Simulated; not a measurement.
# TlF monolayer: X-ray emission and the states behind it

TlF monolayer, with a = 3.776 Å in the plane. A PBEsol calculation by the program (a plane-wave cutoff of 420 eV and 8 × 8 × 1 k-points). Each emission line was made from the density of states around the emitting atom, broadened by 0.2 eV (Gaussian, full width), by the core hole's lifetime and by 0.05 eV more for each eV of depth, for the lifetime of the hole that is left in the band, without transition matrix elements; energies count from the valence-band top, not from the core level.

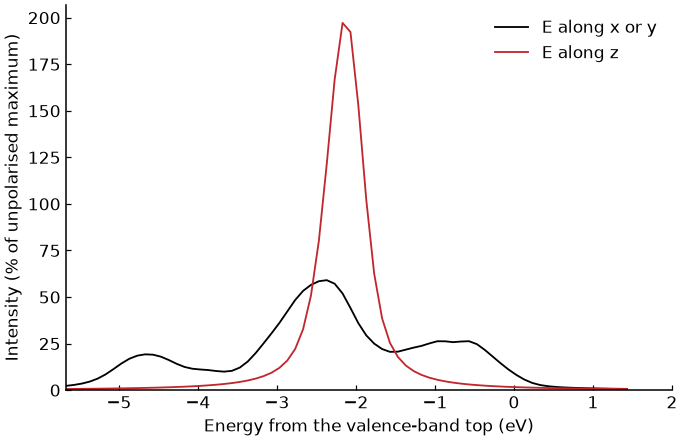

Peaks of over 60 % of a curve's maximum lie at −2.4 eV with E along x or y; −2.2 eV with E along z. The F K line shows p states of F, and light polarised along an axis picks the p orbitals that point along it. The difference between the curves is the anisotropy of these orbitals in the crystal.

Spin–orbit coupling is left out. It splits the 6p states of Tl by over 1 eV, so the real states there look different.

Measured cost: 2.1 s on 8 threads of AMD EPYC 7B13 (Zen 3), shared host (SCF, states at listed k-points, fields at the nuclei and DOS, PBEsol, TlF, 2 atoms, k-mesh 8×8×1, cutoff 420 eV).
